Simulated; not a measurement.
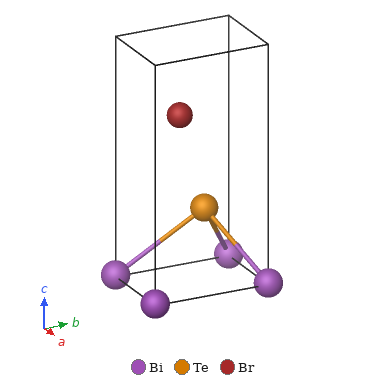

System: BiTeBr, space group P3m1 (No. 156). The picture shows the cell.

Input of the run:
```
crystal:
  lattice:
    - [4.2842613332, 0.0, 0.0]
    - [-2.1421306666, 3.710279151, 0.0]
    - [0.0, 0.0, 6.6097468151]
  atoms:
    - { symbol: Bi, position: [0.0, 0.0, 0.0071300124] }
    - { symbol: Te, position: [0.3333333333, 0.6666666667, 0.2694546275] }
    - { symbol: Br, position: [0.6666666667, 0.3333333333, 0.7234153601] }
kpoints:
  mp_grid: { grid: [6, 6, 4] }
hamiltonian:
  xc: pbe
scf:
  occupations: { method: fixed }
dielectric: {}
```

Run as:
```bash
dft run input.yaml --threads 2 --pin off --max-ram 29491MiB --backend cpu --events-out ev --progress --plain --runs-dir out
```

How it was computed, with an electronic-structure code: Born effective charges by linear response at the zone centre, in units of the proton charge, Cartesian axes of the given cell; DFT, PBE, plane waves, PAW. Level: PBE, no spin polarisation.

- periodic directions: 3
- potentials: PAW
- wave cutoff: 420 eV
- k mesh: 6×6×4

What does the calculation give for the mean Born effective charge of each atom? The cases: Bi; Te; Br.

The largest in size is that of Bi, 3.86 e, and the charges add up to 0.00 e. Bi is the most anisotropic: its diagonal components run from 1.65 to 4.97 e.

```json
{"atom": "Bi", "mean Born effective charge (e)": "3.86", "Born charge xx (e)": "4.971", "Born charge zz (e)": "1.652"}
{"atom": "Te", "mean Born effective charge (e)": "-1.39", "Born charge xx (e)": "-2.134", "Born charge zz (e)": "0.111"}
{"atom": "Br", "mean Born effective charge (e)": "-2.48", "Born charge xx (e)": "-2.837", "Born charge zz (e)": "-1.764"}
```

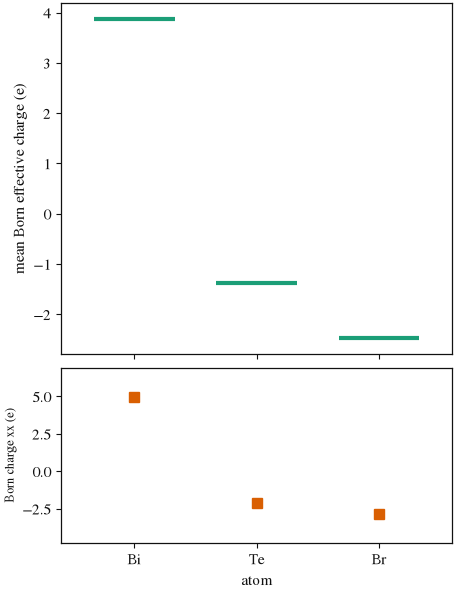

Time and hardware: the run behind this (3 atoms in its input) took 79 s of wall time on 2 threads of AMD EPYC 7R13 (Zen 3), with a peak memory of 1.4 GiB. The host was shared, and the program was a development build.
